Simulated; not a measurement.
# V_Al-H in Al2O3 (R-3c), charge 0, part 2 of 2

How does the lattice of Al2O3 (R-3c) respond to V_Al-H at charge 0, and which states lie at the filling edge? The model is a cell of 80 host atoms with 1 Al taken out and 1 H put in.

Plane-wave PAW DFT, PBEsol; relaxation and single points of a defect supercell.

So far: The structure; Relaxing the atoms, PBEsol.

## Step 2: Relaxing the atoms, PBEsol (continued)

Level of this step: plane-wave PAW DFT, PBEsol; relaxation of all atoms of a defect supercell.

Step by step:

```tsv
step	energy less that of the first step (eV)	largest force component (eV/Å)
1	0.0000	2.1528
2	-1.6469	1.4219
3	-2.6332	0.7235
4	-2.7119	2.2180
5	-2.7927	0.2110
6	-2.6064	0.6349
7	-2.8010	0.0631
8	-2.8035	0.0543
9	-2.8049	0.0296
10	-2.8052	0.0307
11	-2.8056	0.0184
```

Relaxation step 6 was tried and not accepted.

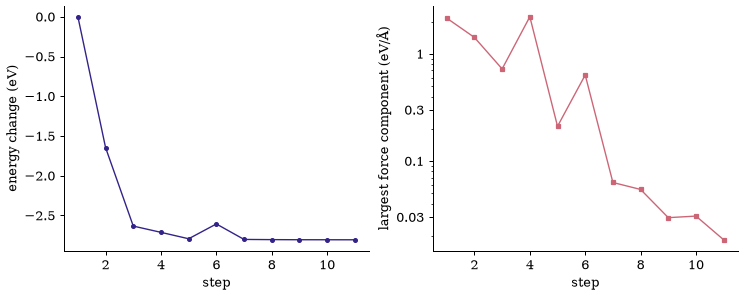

Energy and largest force along the relaxation.

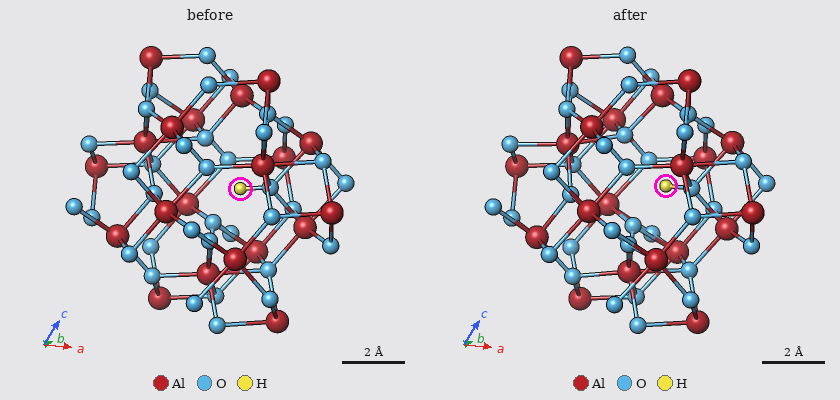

Before and after: the atoms that start within 5 Å of the centre. H80, which moves most, is ringed if it is among them.

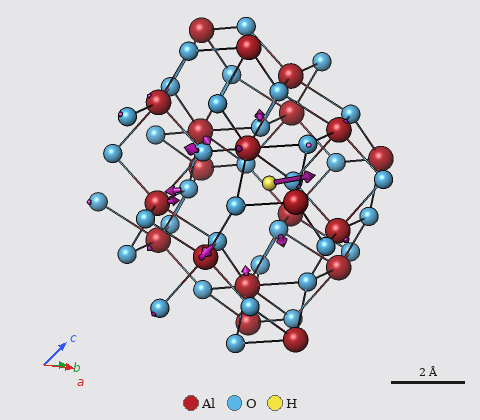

Displacements in the relaxation from the typed sites near the centre, exaggerated, the mean shift taken out; the longest in the cell stands for 0.39 Å.

The atoms that moved most (Å, from the sites as typed, ahead of the random displacement, the mean shift of all atoms taken out):

```tsv
atom	dx	dy	dz	length
H80	-0.082	0.021	0.377	0.386
O17	0.069	-0.060	-0.128	0.158
O46	0.033	0.071	-0.128	0.150
O24	-0.071	0.000	-0.125	0.144
O25	-0.045	0.110	0.024	0.122
O19	-0.066	-0.086	0.028	0.112
Al1	0.011	0.004	0.104	0.104
Al32	0.080	0.057	0.012	0.099
```

The largest force component ends at 0.0184 eV/Å, within the tolerance of 0.02 eV/Å. The energy fell by 2.81 eV, counted from the randomly displaced start.

Neighbours of the ideal centre at the end:

```tsv
atom	distance (Å)
H80	1.033
O48	1.885
O19	1.966
O25	1.976
O24	2.111
O46	2.124
O17	2.130
Al1	2.558
```

Neighbours of the added atoms: H80: O48 0.99, O25 2.20, O19 2.21 Å.

## Step 3: Single point

The relaxed structure is kept and the sampling changed to a 2×2×2 shifted mesh. This run also reports how far each state near the gap is spread, and the spin density at the nuclei.

The sampling is now a 2×2×2 shifted mesh.

q0_M2.point/input.yaml reads:

```yaml
crystal:
  checkpoint: "../q0_M2.relax.run"
  host: checkpoint
basis:
  ecutwfc: 420
  xc_grid: 2
hamiltonian:
  xc: pbesol
kpoints:
  mp_grid: { grid: [2, 2, 2], shift: [0.5, 0.5, 0.5] }
magnetization:
  spin_polarized: true
  initial_magnetization: 2
  spin_locking: { lock_magnetization: hard }
scf:
  occupations: { method: fermi_dirac, width: 0.01 }
  max_iter: 80
output:
  forces: true
  eigenvalues: true
  charged_corrections:
    epsilon: [3.3, 3.3, 3.26]
    static_epsilon: [9.72, 9.72, 11.81]
    defect_position: [0.426048, 0.426048, 0.426048]
  eigenstates: { localisation: true }
  populations: true
  efg: {}
  band_densities: [{ bands: [v1, v1] }, { bands: [c1, c1] }]
  write_density: true
  write_potential: true
  volumetric_format: npy
  elf: true
checkpoint:
  read: "../q0_M2.relax.run"
  write: "../q0_M2.point.run"
  compress: false
  write_wavefunctions: false
  write_every: 100000
```

Launch:

```sh
$ dft run input.yaml --threads 8 --pin off --max-ram 22609MiB --backend cpu --events-out ev --progress --plain --runs-dir out
```

Numbers of over 12 decimals in the logs are rounded to 6 here.

What it wrote:

```text
[...]
crystal.checkpoint: the structure is that of <dir>, a `relax` run, at its step 11: its result, under pbesol at a charge of 0 e; 80 atoms read, 0 with a starting moment; crystal.structure_sha256 for this input is
[...]
Crystal: 80 atoms, lattice volume = 684.980 Å³
Basis set: ecut = 420 eV, 13367 PW (Γ), exchange–correlation on 144×144×144 points (8 copies of the dense FFT grid, shifted against one another)
Bands: 272, of which v1, the nominal top of the filled ones, is band 191 counted from 1 (190 counted from 0)
Symmetry: 1 space group operations
[...]
k-points: 4 of 8 (time reversal used)
[...]
Stability of the state it starts from, as read at its close in the collinear treatment: not read negative (Ritz values of 1 − χ₀K, real part plus size of imaginary part, from 0.98 to 1.1, by its mixing steps under no symmetry); [...]
Starting moments: Σ|m| = 2 μB on 80 of 80 sites; this step starts from the density that it was given
[...]
iter 1 solved again at ethr=3.88e-5 eV; its pass at ethr=3.10e-3 eV (dr2=1.48e-1 eV) is discarded
SCF iter   1: F=—  HF=-43312.543741 eV  |F-HF|=—  |Δ(HF+E_count)|=         —  Δρ=4.30e-3 (↑2.39e-4 ↓4.30e-3)  dr2=1.45e-1  dr2_m=2.92e-2  M=2.000 μB ∫|m|=2.144 μB  β_m=0.30  ethr=3.88e-5  ⟨swp⟩=10.4  Hψ=15561  notcnv=0  defer=7
[...]
spin=Collinear: Kerker preconditioning applied to the charge; magnetization (m = ρ↑ − ρ↓) channel mixes plain (no charge-response kernel on spin).
SCF iter   2: F=—  HF=-43312.544502 eV  |F-HF|=—  |Δ(HF+E_count)|=   7.61e-4  Δρ=4.42e-3 (↑5.27e-4 ↓4.42e-3)  dr2=1.62e-1  dr2_m=2.74e-2  M=2.000 μB ∫|m|=2.143 μB  β_m=0.24  ethr=3.79e-5  ⟨swp⟩=2.0  Hψ=2757  notcnv=0  defer=66
[...]
SCF iter  17: F=-43312.538583 eV  HF=-43312.538583 eV  |F-HF|=7.01e-9  |Δ(HF+E_count)|=  4.37e-10  Δρ=8.56e-7 (↑3.85e-7 ↓8.56e-7)  dr2=1.09e-8  dr2_m=1.06e-9  M=2.000 μB ∫|m|=2.138 μB  ethr=1.26e-11  ⟨swp⟩=6.5  Hψ=8974  notcnv=0
SCF 1 converged in 17 iterations: F = -43312.538583 eV  dr2 = 1.09e-8
[...]
SCF converged after 17 iterations
[...]
Magnetization: 2.0000 μB (192.0000 up, 190.0000 down)
Absolute magnetization: 2.1396 μB (∫|ρ↑−ρ↓|, with the PAW one-centre terms)
[...]
Per-site moments (μB) at R_I (Å): [(-0.00190574, 0.776243), (-0.000138737, 0.765936), (-6.382600030719532e-6, 0.765330), [... 77 left out ...]
Free energy (F): -43312.538583 eV
[...]
Internal energy: -43312.533388 eV  (E = F + TS)
E sigma→0 (E₀):  -43312.535986 eV
Entropy (-TS):   -0.005196 eV (-0.065 meV/atom)
Fermi energy:    7.534165 (↑ 10.473072, ↓ 7.534165) eV
[...]
--- Forces (eV/Å), atoms counted from 1 ---
  atom   1  Al     0.00325088    -0.02931915    -0.00320340
  atom   2  Al    -0.01247042     0.02623634    -0.00085738
  [... 14 atoms left out ...]
  atom  17  O     -0.04515501    -0.00905316     0.01866977
  [... 1 atom left out ...]
  atom  19  O     -0.02466676    -0.02277669    -0.03385583
  [... 4 atoms left out ...]
  atom  24  O     -0.05310995    -0.07506913    -0.00655924
  atom  25  O      0.05696686     0.01550910    -0.03460763
  [... 6 atoms left out ...]
  atom  32  Al     0.05240847    -0.06167131     0.06773596
  [... 13 atoms left out ...]
  atom  46  O     -0.00329765     0.02870934     0.04816276
  [... 1 atom left out ...]
  atom  48  O      0.03353004    -0.01409312    -0.00967342
  [... 13 atoms left out ...]
  atom  62  Al    -0.05012877    -0.02504348    -0.00017761
  [... 17 atoms left out ...]
  atom  80  H     -0.03967531     0.00808732     0.00127667
  max |Σ_I F_I| component: 1.83e-5 eV/Å
--- PAW observables at the nuclei: V_zz in 10²¹ V/m², potentials from the cell's mean, atoms counted from 1 ---
  atom   1  Al V_zz =    +0.349215   η = 0.1310   by run symmetry: allowed
            electrostatic potential = -1231.476465 V   contact ρ = 10036.685705 e/Å³   contact ρ_s (e/Å³): all electrons -0.101635, valence -0.102774
  [... 30 lines on atoms farther from the defect left out ...]
  atom  17  O  V_zz =    -2.701662   η = 0.2157   by run symmetry: allowed
[...]
atom  19  O  V_zz =    +4.070363   η = 0.8622   by run symmetry: allowed
[...]
atom  24  O  V_zz =    +2.969443   η = 0.8280   by run symmetry: allowed
[...]
atom  25  O  V_zz =    +5.364983   η = 0.7839   by run symmetry: allowed
[...]
atom  32  Al V_zz =    +0.523112   η = 0.8600   by run symmetry: allowed
[...]
atom  46  O  V_zz =    -2.511852   η = 0.4861   by run symmetry: allowed
[...]
atom  48  O  V_zz =    +9.683632   η = 0.4898   by run symmetry: allowed
[...]
atom  62  Al V_zz =    +0.570233   η = 0.8970   by run symmetry: allowed
[...]
atom  80  H  V_zz =    +3.395446   η = 0.0378   by run symmetry: allowed
[...]
--- Band table (eV; the first three rows and the last of 8) ---
[...]
[... further k-points left out ...]
--- Löwdin populations: 80 sites ---
  site symbol       q [e]    m [muB]
     0     Al      1.7402    -0.0121
     1     Al      1.7360    -0.0011
  [... 14 atoms left out ...]
    16      O      6.7099     0.2350
  [... 1 atom left out ...]
    18      O      6.6948     0.2836
  [... 4 atoms left out ...]
    23      O      6.6693     0.3081
    24      O      6.6835     0.3075
  [... 6 atoms left out ...]
    31     Al      1.7302    -0.0114
  [... 13 atoms left out ...]
    45      O      6.7040     0.2500
  [... 1 atom left out ...]
    47      O      6.6547     0.0058
  [... 13 atoms left out ...]
    61     Al      1.7325    -0.0107
  [... 17 atoms left out ...]
    79      H      0.5898    -0.0022
  spilling = 0.008033 (of n_electrons = 382.000000)
--- Band densities, each state counted as filled ---
  window                                       electrons  max residual (eV)  cut levels
  bands: [v1, v1]                    1.000000 + 1.000000             1.3e-7           0
  bands: [c1, c1]                    1.000000 + 1.000000             3.7e-5           0
```

The job ended after 1.9 min (8 threads of Arm Neoverse V2, shared host; peak memory 6.5 GiB).

In the SCF lines HF is the Harris–Foulkes energy and dr2 the Hartree energy of the density residual, in eV; the loop may stop once dr2 is under the threshold and the program's other checks hold. Hψ counts applications of the Hamiltonian.

Under PBEsol at a 2×2×2 shifted mesh the largest force component on this structure is 0.14 eV/Å, so it isn't at rest in these settings.

States next to the filling edge at the first k-point, on the run's own zero (eigenstates.tsv). The participation number counts the atoms that a state is spread over, of 80; bands count from 0.

```tsv
spin	band	energy (eV)	occupation	participation	largest share on	share
down	184	7.063	1.00	39.3	O19	0.06
down	185	7.133	1.00	41.5	O25	0.05
down	186	7.169	1.00	34.9	O19	0.06
down	187	7.263	1.00	23.3	O25	0.13
down	188	7.480	0.99	11.4	O46	0.22
down	189	7.526	0.69	7.7	O24	0.27
down	190	7.569	0.03	11.2	O46	0.20
down	191	7.714	0.00	7.8	O19	0.24
down	192	13.697	0.00	79.1	H80	0.02
down	193	15.162	0.00	78.0	H80	0.02
down	194	16.151	0.00	33.9	H80	0.12
up	186	7.044	1.00	36.7	O19	0.07
up	187	7.079	1.00	28.9	O24	0.10
up	188	7.137	1.00	23.4	O17	0.13
up	189	7.172	1.00	21.0	O46	0.13
up	190	7.254	1.00	26.9	O17	0.12
up	191	7.266	1.00	29.8	O19	0.10
up	192	13.674	0.00	79.1	H80	0.02
up	193	15.135	0.00	77.8	H80	0.02
up	194	16.123	0.00	27.8	H80	0.14
up	195	16.244	0.00	58.5	H80	0.06
up	196	16.415	0.00	66.5	O44	0.03
```

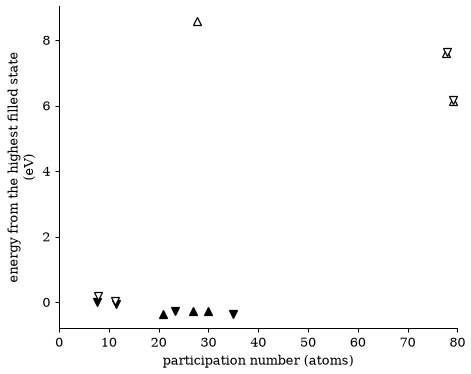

States next to the filling edge at the first k-point: energy against spread. Filled marks are occupied, open marks empty; triangles up and down are the spins.

Löwdin populations of the atoms near the centre, and their excess over far atoms of the same element, which can also hold differences between inequivalent host sites (the log counts sites from 0):

```tsv
atom	distance from the centre (Å)	electrons	excess
H80	1.03	0.590	-
O48	1.88	6.655	-0.118
O19	1.97	6.695	-0.078
O25	1.98	6.683	-0.089
O24	2.11	6.669	-0.104
O46	2.12	6.704	-0.069
O17	2.13	6.710	-0.063
Al1	2.56	1.740	0.005
```

The largest moments in the atoms' spheres: O25 0.25, O24 0.24, O19 0.23, O46 0.20, O17 0.19, O78 0.08 μB.

Isotropic hyperfine couplings from the contact spin densities (Fermi contact term with core polarisation, no dipolar part), the largest:

```tsv
atom	isotope	distance from the centre (Å)	contact spin density (e/Å³)	A (MHz)
Al1	27Al	2.56	-0.102	-8.8
Al62	27Al	2.71	-0.100	-8.7
Al32	27Al	2.70	-0.100	-8.6
O25	17O	1.98	0.183	-8.2
O19	17O	1.97	0.182	-8.2
Al23	27Al	3.55	-0.0734	-6.3
O24	17O	2.11	0.124	-5.6
Al63	27Al	3.51	-0.0634	-5.5
O46	17O	2.12	0.118	-5.3
Al20	27Al	3.22	-0.0595	-5.1
```

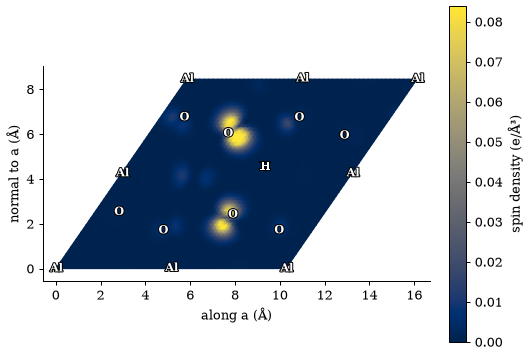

Spin density in the ac plane at fractional y = 0.426, through the centre, with atoms of O and Al and H within 0.45 Å of it.

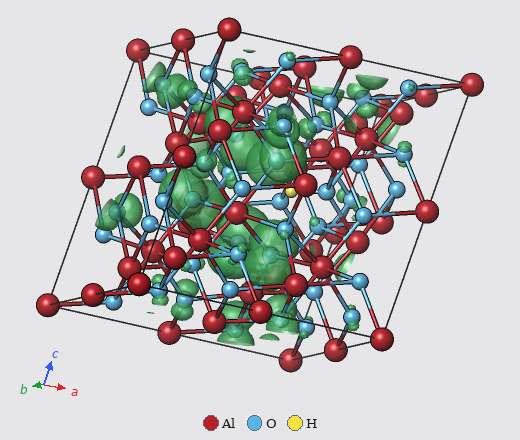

Surface of spin density = 0.019 e/Å³, which holds about 70 % of the integral of its size. Bonds to atoms that aren't drawn are left out.

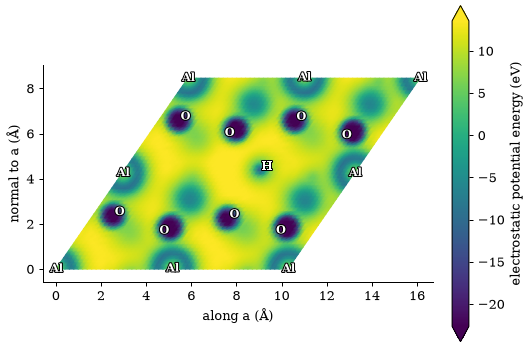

Electrostatic potential energy in the ac plane at fractional y = 0.426, through the centre, with atoms of O and Al and H within 0.45 Å of it. With pseudopotentials it is smooth inside the atoms' cores, unlike the true potential.

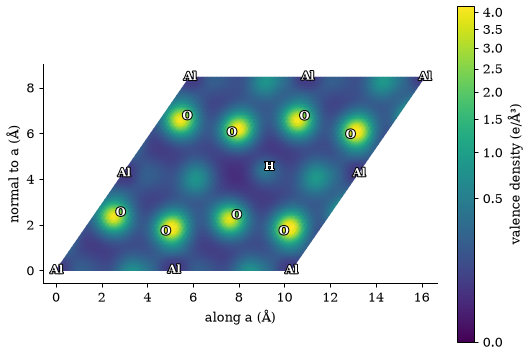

Valence density in the ac plane at fractional y = 0.426, through the centre, with atoms of O and Al and H within 0.45 Å of it. It is the smooth field of the valence electrons, not physical close to the nuclei. The colour scale is stretched toward low values.

From the caveats of place-levels on the PBEsol run of this state at a 2×2×2 shifted mesh, each cut to its opening words:

- charge 0 (2 μB): its displacements don't fall off away from the defect: farther atoms stand 0.011 Å off the host's places

## Step 4: Results

* charge: 0
* total moment: 2.00 μB, locked in the input
* energy gained in the first finished relaxation of this state as set up: 2.81 eV, from the start as set up
* largest displacement from the places given at the start: 0.39 Å
* atoms nearest to the centre: H 1.03, O 1.88, O 1.97, O 1.98, O 2.11, O 2.12, O 2.13 Å
* states at the filling edge: filled in part
* largest moment in an atom's sphere: 0.25 μB on O25; 2 others come within a tenth of that

At charge 0 the cell relaxes by 2.81 eV from its start (a figure that depends in part on that start) in its first finished relaxation; after the last one (PBEsol) atoms stand up to 0.39 Å from the places given at the start. place-levels (PBEsol) holds charge 0 at 2 μB (lowest) and 0 μB (0.15 eV over the lowest), and puts (+1/0) at -0.01 eV and (0/−1) at 0.56 eV above the valence top, with a gap of 6.03 eV. The energy fell by 2.806 eV from the randomly displaced start; against the sites as typed, H80 ends farthest off, by 0.39 Å, once the mean shift is taken out. Under PBEsol at a 2×2×2 shifted mesh, some levels at the filling edge are filled in part, under a smearing of 0.01 eV. What this leaves open: PBEsol makes the gap too small and tends to spread out bound carriers; force components of up to 0.14 eV/Å remain in a run at the final settings.

[Logs are printed without paths, hosts, clocks, repeated set-up lines and the standing remarks that a program may print on its own settings, such as how far it seeks lower states.]

[Hosts, paths, dates, database ids (printed as entryN), source tags and the programs' standing remarks are cut or masked in the printed files.]

[A defect's name tells the site on which it was built; relaxed atoms can leave that site.]

[For some hosts the program warned that the k-mesh of the response run may be too coarse for force constants and the static dielectric constant; such warnings are not shown here.]
